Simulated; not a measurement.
Single-point calculation, with input and output: NaNiO$_{2}$

The run: single-point calculation of NaNiO$_{2}$ (8 atoms in the cell). Method and program: DFT PBE+U, scalar-relativistic, plane waves, PAW, Ueff = 6.2 eV on Ni d, spin-polarised.

The structure derives from a Materials Project entry. Figures and captions count atoms from 1; the log counts them from 0 in places.

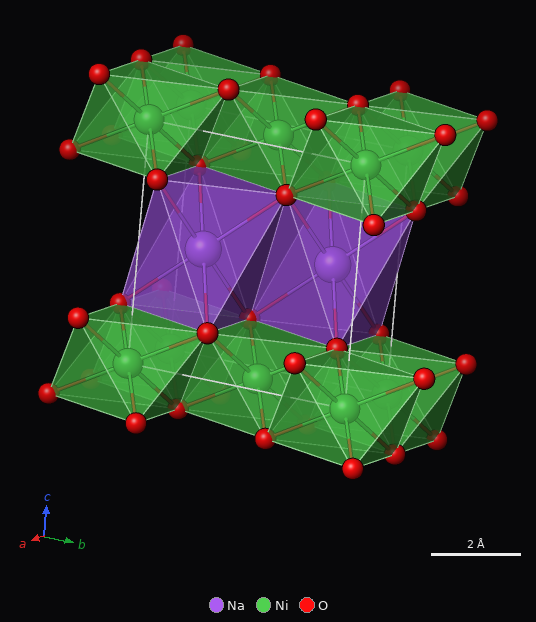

Figure 1. The input geometry (polyhedral view of the reduced cell, seen slightly off an axis; polyhedra are completed across the faces of the cell).

## The input
```yaml
crystal:
  lattice:
    - [1.5134556081, 0.8737940028, 5.3214261437]
    - [-1.5134556081, 0.8737940028, 5.3214261437]
    - [0.0, -5.2427640165, 0.0]
  atoms:
    - { symbol: Na, position: [0.75, 0.75, 0.25] }
    - { symbol: Ni, position: [0.0, 0.0, 0.0], spin: 3.0 }
    - { symbol: O, position: [0.4012964071, 0.4012964071, 0.133765469] }
    - { symbol: O, position: [1.0987035929, 1.0987035929, 0.366234531] }
    - { symbol: Na, position: [1.25, 1.25, 0.75] }
    - { symbol: Ni, position: [0.5, 0.5, 0.5], spin: -3.0 }
    - { symbol: O, position: [0.9012964071, 0.9012964071, 0.633765469] }
    - { symbol: O, position: [1.5987035929, 1.5987035929, 0.866234531] }
basis:
  ecutwfc: 420
  ecutrho_ratio: 4
kpoints:
  mp_grid: { grid: [8, 8, 4] }
hamiltonian:
  xc: pbe
  hubbard: { sites: [{ species: Ni, l: d, u_eff: 6.2 }] }
scf:
  occupations: { method: gaussian, width: 0.05 }
  lower_state_search: "off"
output:
  forces: true
  stress: true
  eigenvalues: true
  populations: true
  hubbard: { sites: [{ species: Ni, l: d }] }
magnetization:
  spin_polarized: true
checkpoint:
  read: start.run
  write: ck
  compress: false
  write_wavefunctions: false
  write_every: 100000
```

Run on 4 threads of Intel Xeon @ 2.90GHz (Ice Lake), 16 GiB of memory available, shared host.

Launch command:
```bash
dft run input.yaml --threads 4 --pin off --max-ram 10240MiB --backend cpu --events-out ev --progress --plain --runs-dir out
```

## Log
```
Na: projections on atomic orbitals take those of the free atom [He] 2s2 2p6 3s1, of charge +0.00 (hamiltonian.pseudopotentials.projection_atoms); the dataset's partial waves leave at most 1.8e-8 of an orbital's norm unspanned inside its sphere
Ni: projections on atomic orbitals take those of the free atom [Ne] 3s2 3p6 3d8 4s2, of charge +0.00 (hamiltonian.pseudopotentials.projection_atoms); the dataset's partial waves leave at most 1.6e-6 of an orbital's norm unspanned inside its sphere
O: projections on atomic orbitals take those of the free atom [He] 2s2 2p4, of charge +0.00 (hamiltonian.pseudopotentials.projection_atoms); the dataset's partial waves leave at most 1.9e-8 of an orbital's norm unspanned inside its sphere
Engine: dft, x86_64-unknown-linux-gnu
Pseudopotentials: kind: paw
Pseudopotential: Na, paw, valence charge 9, recommended cutoff 420 eV (normal), Na.paw
Pseudopotential: Ni, paw, valence charge 18, recommended cutoff 420 eV (normal), Ni.paw
Pseudopotential: O, paw, valence charge 6, recommended cutoff 420 eV (normal), O.paw
Functional definition: PBE
  parameter kappa = 0.804
  parameter beta = 0.06672455060314922
  exchange = pbe_x(kappa = kappa, mu = beta*pi^2/3)
  correlation = pbe_c(beta = beta)
Crystal: 8 atoms, lattice volume = 84.448 Å³
Basis set: ecut = 420 eV, 1655 PW (Γ), exchange–correlation on 80×80×72 points (8 copies of the dense FFT grid, shifted against one another)
Bands: 51, of which v1, the nominal top of the filled ones, is band 39 counted from 1 (38 counted from 0)
Symmetry: 4 space group operations
Space group: C2/m (ITA 12), of the structure as read, at distance tolerance 4.4e-5 Å
Magnetic group: BNS 12.63 (UNI 70), of the structure as read, at distance tolerance 4.4e-5 Å
k-points: 78 of 256
Non-local potential: Na, projectors of the file, l = 0: 3, l = 1: 2, l = 2: 1
Non-local potential: Ni, projectors of the file, l = 0: 3, l = 1: 2, l = 2: 3, l = 3: 1
Non-local potential: O, projectors of the file, l = 0: 2, l = 1: 2, l = 2: 1
PAW form: soft (Blöchl's): semilocal exchange-correlation on the pseudo side does not see the compensation charge
PAW one-centre angular grid: Na, 110 points (default); XC on 64 Gauss nodes
PAW one-centre angular grid: Ni, 590 points (default); XC on 64 Gauss nodes
PAW one-centre angular grid: O, 110 points (default); XC on 64 Gauss nodes
Initial density: read from a saved state, or passed on in memory by an earlier SCF of this step, an earlier step, the calling program or the single point that the run made first
Stability of the state it starts from, as read at its close in the collinear treatment: not read negative (Ritz values of 1 − χ₀K, real part plus size of imaginary part, from 0.17 to 0.54, by its mixing steps under the symmetry group of the SCF that read it); its run was given moments
Starting moments: Σ|m| = 6 μB on 2 of 8 sites; this step starts from the density that it was given
Initial wavefunctions: pseudopotential atomic-orbital guess
Functional: x = pbe(κ = 0.804, μ = 0.2195149727645171), c = pbe(β = 0.06672455060314922)
the translation (0.5, 0.5, 0.5) carries every atom to within crystal.symmetry.tolerance of an atom of its element with the starting moment reversed, but both spin channels are solved: the run starts from a saved state that isn't shown to keep it, or this solve from the single point that its walk made first
iter 1 solved again at ethr=5.29e-6 eV; its pass at ethr=3.10e-3 eV (dr2=4.13e-3 eV) is discarded
SCF iter   1: F=—  HF=-16916.475344 eV  |F-HF|=—  |Δ(HF+E_count)|=         —  Δρ=3.15e-3 (↑3.15e-3 ↓3.15e-3)  dr2=3.94e-3  dr2_m=4.21e-3  M=-0.000 μB ∫|m|=3.553 μB  β_m=0.30  ethr=5.29e-6  ⟨swp⟩=2.4  Hψ=43240  notcnv=0
preconditioner: auto → Kerker (q_TF=auto, 2.692 Å⁻¹)  [metal: Δε(μ)=0.016 eV  Ē_g=17.619 eV  σ=0.050 eV  W_gap=0.17  n_scr=28 (ndim 8)  ℏωp=30.8 eV  f_vac=0.068  D(μ)=3.82/eV (n_scr^D=34)]
spin=Collinear: Kerker preconditioning applied to the charge; magnetization (m = ρ↑ − ρ↓) channel mixes plain (no charge-response kernel on spin).
SCF iter   2: F=—  HF=-16916.476301 eV  |F-HF|=—  |Δ(HF+E_count)|=   9.57e-4  Δρ=2.48e-3 (↑2.48e-3 ↓2.48e-3)  dr2=2.38e-3  dr2_m=2.76e-3  M=0.000 μB ∫|m|=3.554 μB  β_m=0.59  ethr=5.06e-6  ⟨swp⟩=1.0  Hψ=7956  notcnv=0
SCF iter   3: F=—  HF=-16916.478247 eV  |F-HF|=—  |Δ(HF+E_count)|=   1.95e-3  Δρ=8.41e-4 (↑8.41e-4 ↓8.41e-4)  dr2=8.45e-4  dr2_m=2.11e-4  M=-0.000 μB ∫|m|=3.561 μB  β_m=0.59  ethr=3.06e-6  ⟨swp⟩=2.0  Hψ=13660  notcnv=0
SCF iter   4: F=—  HF=-16916.478202 eV  |F-HF|=—  |Δ(HF+E_count)|=   4.45e-5  Δρ=5.08e-4 (↑5.08e-4 ↓5.08e-4)  dr2=1.40e-4  dr2_m=1.09e-4  M=-0.000 μB ∫|m|=3.561 μB  β_m=0.80  ethr=1.08e-6  ⟨swp⟩=2.0  Hψ=14196  notcnv=0
SCF iter   5: F=—  HF=-16916.478287 eV  |F-HF|=—  |Δ(HF+E_count)|=   8.47e-5  Δρ=1.84e-4 (↑1.83e-4 ↓1.84e-4)  dr2=2.05e-5  dr2_m=1.66e-5  M=0.000 μB ∫|m|=3.561 μB  β_m=0.90  ethr=1.80e-7  ⟨swp⟩=2.0  Hψ=12487  notcnv=0
SCF iter   6: F=—  HF=-16916.478300 eV  |F-HF|=—  |Δ(HF+E_count)|=   1.26e-5  Δρ=6.24e-5 (↑6.24e-5 ↓6.16e-5)  dr2=5.01e-6  dr2_m=1.02e-6  M=-0.000 μB ∫|m|=3.562 μB  β_m=0.84  ethr=2.63e-8  ⟨swp⟩=2.0  Hψ=13735  notcnv=0
SCF iter   7: F=—  HF=-16916.478300 eV  |F-HF|=—  |Δ(HF+E_count)|=   1.04e-7  Δρ=1.93e-5 (↑1.86e-5 ↓1.93e-5)  dr2=9.61e-7  dr2_m=8.39e-8  M=0.000 μB ∫|m|=3.562 μB  β_m=0.92  ethr=6.42e-9  ⟨swp⟩=2.0  Hψ=13266  notcnv=0
SCF iter   8: F=—  HF=-16916.478300 eV  |F-HF|=—  |Δ(HF+E_count)|=   1.31e-7  Δρ=1.20e-5 (↑7.62e-6 ↓1.20e-5)  dr2=1.90e-7  dr2_m=2.56e-8  M=-0.000 μB ∫|m|=3.562 μB  β_m=0.96  ethr=1.23e-9  ⟨swp⟩=2.0  Hψ=12032  notcnv=0
SCF iter   9: F=—  HF=-16916.478300 eV  |F-HF|=—  |Δ(HF+E_count)|=   9.66e-8  Δρ=1.68e-5 (↑1.68e-5 ↓1.27e-5)  dr2=6.24e-7  dr2_m=3.57e-8  M=0.000 μB ∫|m|=3.562 μB  β_m=0.72  ethr=1.28e-10  ⟨swp⟩=5.2  Hψ=28002  notcnv=0  recentre
SCF iter  10: F=-16916.478300 eV  HF=-16916.478300 eV  |F-HF|=4.73e-11  |Δ(HF+E_count)|=   4.47e-8  Δρ=2.91e-6 (↑2.71e-6 ↓2.91e-6)  dr2=1.22e-8  dr2_m=2.16e-9  M=-0.000 μB ∫|m|=3.562 μB  ethr=1.28e-10  ⟨swp⟩=2.0  Hψ=23589  notcnv=0
SCF 1 converged in 10 iterations: F = -16916.478300 eV  dr2 = 1.22e-8
  greatest PAW one-centre occupation: 1.001 electrons in one spin orbital (limit 2), on the Ni atom at site 1 (counted from 0), in its partial waves of l = 1
```

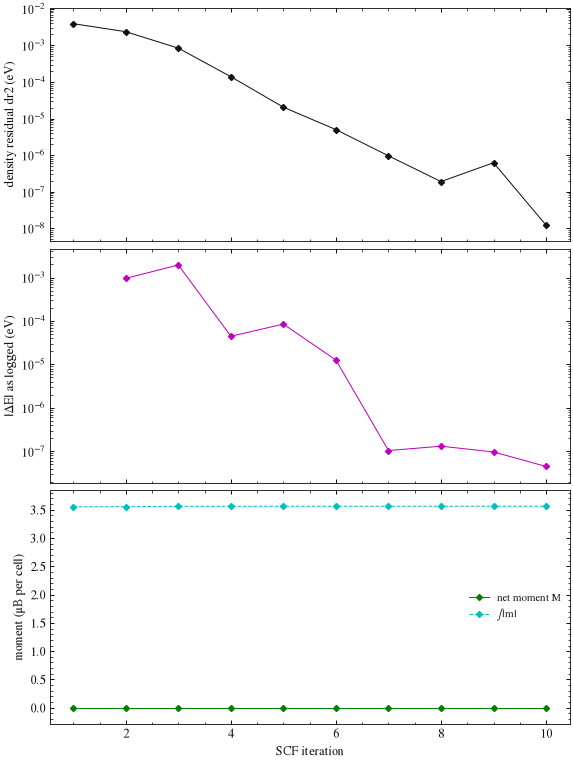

Figure 2. Convergence of the self-consistent field: density residual dr2, size of the energy change and magnetic moment against the SCF iteration. The residual comes down, with one marked jump up, by a factor of about 3, at step 9. The net moment stays at 0.0 μB per cell.

```
WARN: this result may not be the lowest state: it starts from a saved state, and a run that led to that state saw a lower one. See that run's warnings
SCF converged after 10 iterations
Magnetization: -0.0000 μB (39.0000 up, 39.0000 down)
Absolute magnetization: 3.5863 μB (∫|ρ↑−ρ↓|, with the PAW one-centre terms)
Spin contamination: 1.7825 ħ² per cell (⟨S²⟩ above its minimum at these occupations)
Per-site moments (μB) at R_I (Å): [(-8.936924963717087e-8, 0.9802313621110395), (1.4163351580841061, 0.8410943145614197), (-0.04388163212712604, 0.8410943145614197), (0.04387664833686721, 0.8410943145614197), (-8.936924934591317e-8, 0.9802313621110395), (-1.4163385065220377, 0.8410943145614197), (0.043876648336867205, 0.8410943145614197), (-0.04388163212712615, 0.8410943145614199)]
Free energy (F): -16916.478300 eV
Harris-Foulkes:  -16916.478300 eV  (|F-HF|=4.73e-11)
Internal energy: -16916.473609 eV  (E = F + TS)
E sigma→0 (E₀):  -16916.475954 eV
Entropy (-TS):   -0.004691 eV (-0.586 meV/atom)
Fermi energy:    7.979436 eV
--- Per-component energies (eV) ---
  E_band       = -1273.681219
  E_kinetic    = 1487.265420
  E_local      = -12702.116466  (includes V_loc(G=0)·N_el)
  E_nonlocal   = 1695.085941
  E_hartree    = 5118.777737
  E_xc         = -538.965234
  E_vxc        = -690.408641  (∫ρ·V_xc dr)
  E_hubbard    = 3.055879  (on-site DFT+U / exact-exchange correction)
  E_vhub       = -44.815777  (the Hubbard potential's part of the band-sum identity)
  E_paw        = -4410.143624  (= ΣΔE_a)
  E_vpaw       = -1256.263537  (= ΣTr[D̂ρ^β])
  E_aug_tail   = 0.011369  (compensation charges beyond the density's cutoff)
  E_ewald      = -7569.444631
  E_smearing   = -0.004691  (= −TS)
  E_closure    = -0.000000  (closes the sum)
  Σ components = -16916.478300   (vs F -16916.478300, Δ=0.00e0)
--- Forces (eV/Å), atoms counted from 1 ---
  atom   1  Na     0.00000000    -0.00004477    -0.00001228
  atom   2  Ni     0.00000000     0.00000000    -0.00000000
  atom   3  O      0.00000000    -0.06325699    -0.04008040
  atom   4  O      0.00000000     0.06327713     0.04009166
  atom   5  Na     0.00000000     0.00004477     0.00001228
  atom   6  Ni     0.00000000    -0.00000000    -0.00000000
  atom   7  O      0.00000000    -0.06327713    -0.04009166
  atom   8  O      0.00000000     0.06325699     0.04008040
  max |Σ_I F_I| component: 0.00e0 eV/Å
--- Stress (GPa, compression-positive) ---
        0.083311       0.000000       0.000000
        0.000000      -1.041686       0.627157
        0.000000       0.626948       0.274832
  P = ⅓ Tr σ = -0.2278 GPa (-2.278 kbar)
--- Band table (eV; the first three rows and the last of 156) ---
  k-point 0 ↑: bands = ["-96.0495", "-94.1817", "-56.4586", "-56.4546", "-56.2886", "-54.6220", "-54.5681", "-54.5429", "-41.8295", "-41.8079", "-13.9320", "-13.7963", "-13.7247", "-13.6990", "-13.6839", "-13.6770", "-9.9173", "-8.7464", "-8.6199", "-8.4887", "1.8086", "1.8306", "1.8887", "2.1912", "3.1248", "3.4362", "3.6817", "4.0349", "4.2659", "5.1445", "5.6938", "5.7617", "5.8610", "5.9617", "6.1778", "7.0437", "7.1274", "7.1590", "8.0948", "8.4815", "11.5891", "11.7274", "12.1614", "16.1819", "17.2419", "17.8261", "18.1101", "18.4569", "19.2439", "22.1594", "23.0391"]
  k-point 1 ↑: bands = ["-96.0495", "-94.1816", "-56.4586", "-56.4546", "-56.2886", "-54.6221", "-54.5681", "-54.5429", "-41.8264", "-41.8111", "-13.8976", "-13.7824", "-13.7223", "-13.7177", "-13.7134", "-13.6840", "-9.7722", "-8.9891", "-8.5872", "-8.4513", "1.8562", "1.8871", "2.0732", "2.2732", "3.1500", "3.2100", "3.4295", "4.1311", "4.3403", "5.3209", "5.4716", "5.5651", "5.9066", "6.2335", "6.4609", "6.7099", "7.0887", "7.1536", "7.7882", "8.4212", "11.3967", "11.7159", "12.9092", "16.0946", "16.7792", "17.9250", "18.2775", "19.1368", "19.6254", "21.9134", "23.1102"]
  k-point 2 ↑: bands = ["-96.0494", "-94.1815", "-56.4586", "-56.4546", "-56.2886", "-54.6222", "-54.5681", "-54.5429", "-41.8188", "-41.8187", "-13.8124", "-13.8121", "-13.7485", "-13.7470", "-13.7009", "-13.7009", "-9.4155", "-9.3950", "-8.5932", "-8.4236", "1.8366", "1.8829", "2.4093", "2.7328", "2.7595", "3.0933", "3.1793", "4.0035", "4.7135", "5.0099", "5.4858", "5.5782", "5.9731", "6.4004", "6.5367", "6.7326", "6.9912", "7.1203", "7.4277", "8.3590", "11.2150", "11.7047", "14.4178", "14.4994", "17.7139", "17.7265", "18.7137", "18.8414", "21.1363", "21.1778", "22.2526"]
  k-point 77 ↓: bands = ["-96.0494", "-94.1814", "-56.4586", "-56.4546", "-56.2886", "-54.6221", "-54.5681", "-54.5429", "-41.8188", "-41.8187", "-13.8116", "-13.8115", "-13.7544", "-13.7540", "-13.7009", "-13.7009", "-9.3192", "-9.3019", "-8.6846", "-8.5240", "1.7929", "1.8858", "2.4922", "2.7642", "2.7948", "3.1077", "3.1791", "4.0038", "4.6042", "4.9868", "5.5086", "5.5457", "5.9845", "6.5109", "6.6913", "6.6982", "6.8697", "6.9561", "7.3873", "8.3884", "11.2008", "11.7209", "15.0292", "15.0831", "16.5486", "16.6583", "19.7960", "19.8239", "20.9486", "20.9752", "21.7892"]
Occupation matrices written to [file]
--- Löwdin populations: 8 sites ---
  site symbol       q [e]    m [muB]
     0     Na      8.2757    -0.0000
     1     Ni     16.7559     1.4389
     2      O      6.9049    -0.0437
     3      O      6.9049     0.0437
     4     Na      8.2757    -0.0000
     5     Ni     16.7559    -1.4389
     6      O      6.9049     0.0437
     7      O      6.9049    -0.0437
  spilling = 0.004064 (of n_electrons = 78.000000)
--- Occupation matrices: 2 shells (run DFT+U table (all-electron-ortho-atomic); ε = 5.97e-3) ---
  Ni1 d_3D: site group D3d (-3m); on the run's cell C2h (2/m)
  Ni1 d_3D up     Tr n = 4.8297  λ = 0.909 0.927 0.996 0.998 0.999  [yz 0.66 (Eg 1.00) Eg(1.00)/Ag(1.00) | xz 0.62 (Eg 1.00) Eg(1.00)/Bg(1.00) | 3× z2 0.33 (T2g 1.00) Eg(0.67)/Ag(0.67)]
  Ni1 d_3D dn     Tr n = 3.3844  λ = 0.199 0.202 0.992 0.995 0.998  [2× xz 0.31 (Eg 1.00) Eg(1.00)/Ag(0.50) | 3× z2 0.33 (T2g 1.00) Eg(0.67)/Ag(0.67)]
  Ni5 d_3D: site group D3d (-3m); on the run's cell C2h (2/m)
  Ni5 d_3D up     Tr n = 3.3844  λ = 0.199 0.202 0.992 0.995 0.998  [2× xz 0.31 (Eg 1.00) Eg(1.00)/Ag(0.50) | 3× z2 0.33 (T2g 1.00) Eg(0.67)/Ag(0.67)]
  Ni5 d_3D dn     Tr n = 4.8297  λ = 0.909 0.927 0.996 0.998 0.999  [yz 0.66 (Eg 1.00) Eg(1.00)/Ag(1.00) | xz 0.62 (Eg 1.00) Eg(1.00)/Bg(1.00) | 3× z2 0.33 (T2g 1.00) Eg(0.67)/Ag(0.67)]
  Tr n, λ and their labels are of the run-group-symmetrised matrices; stabiliser: 8 of 16 elements of G0×{1,Θ} (closed), max defect 4.5e-6 at τ = 1.3e-3
```

## File populations.tsv
```
# site	symbol	l	j	q_up	q_dn
# orbitals = lowdin
# n_electrons = 78.000000
# spilling = 0.004064
# projection_atom_Na: [He] 2s2 2p6 3s1
# projection_atom_Ni: [Ne] 3s2 3p6 3d8 4s2
# projection_atom_O: [He] 2s2 2p4
0	Na	0_2S	-	0.990379	0.990379
0	Na	0_3S	-	0.149733	0.149733
0	Na	1_2P	-	2.997729	2.997729
1	Ni	0_3S	-	0.997756	0.997880
1	Ni	0_4S	-	0.257097	0.245644
1	Ni	1_3P	-	2.999121	2.999156
1	Ni	2_3D	-	4.843438	3.415838
2	O	0_2S	-	0.932753	0.927346
2	O	1_2P	-	2.497878	2.546951
3	O	0_2S	-	0.927346	0.932753
3	O	1_2P	-	2.546957	2.497891
4	Na	0_2S	-	0.990379	0.990379
4	Na	0_3S	-	0.149733	0.149733
4	Na	1_2P	-	2.997729	2.997729
5	Ni	0_3S	-	0.997880	0.997756
5	Ni	0_4S	-	0.245644	0.257097
5	Ni	1_3P	-	2.999156	2.999121
5	Ni	2_3D	-	3.415838	4.843440
6	O	0_2S	-	0.927346	0.932753
6	O	1_2P	-	2.546957	2.497891
7	O	0_2S	-	0.932753	0.927346
7	O	1_2P	-	2.497878	2.546951
```

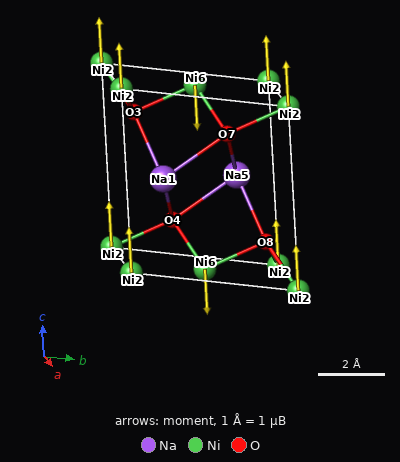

Figure 3. Magnetic moments of the sites as yellow arrows (ball-and-stick view of the reduced cell, seen slightly off an axis; atoms are numbered from 1 in the order of the input); small moments hardly show. The run is collinear, so the axis drawn is arbitrary. Site moments: Ni6 (−1.42 μB); Ni2 (1.42 μB). They are counted near the atoms and needn't add up to the moment of the cell.

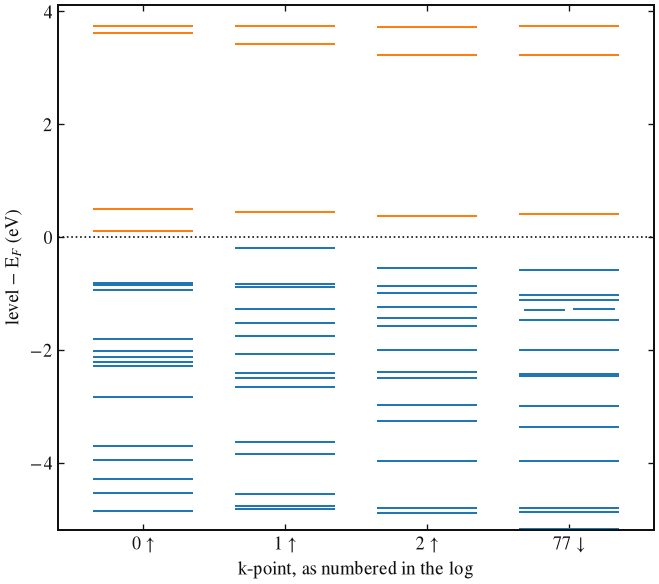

Figure 4. Kohn–Sham levels near the Fermi level (dotted) at the few k-points that the log prints; levels within 0.02 eV of each other stand side by side. The system is metallic on the full mesh.

## Key numbers

| quantity | value |
| --- | --- |
| outcome | converged |
| space group (tolerance 0.01 Å) | R-3m (166) |
| electrons treated | 78 |
| free energy | −16916.4783 eV |
| Fermi energy | 7.979 eV |
| gap on the k-point mesh | none (metallic) |
| net moment of the cell | 0.00 μB |
| integrated absolute moment | 3.59 μB |
| pressure | −0.23 GPa |
| largest force (length of the vector) | 0.075 eV/Å |
| wall time | 9.9 s (CPU time 38 s) |
| peak memory | 0.98 GiB |
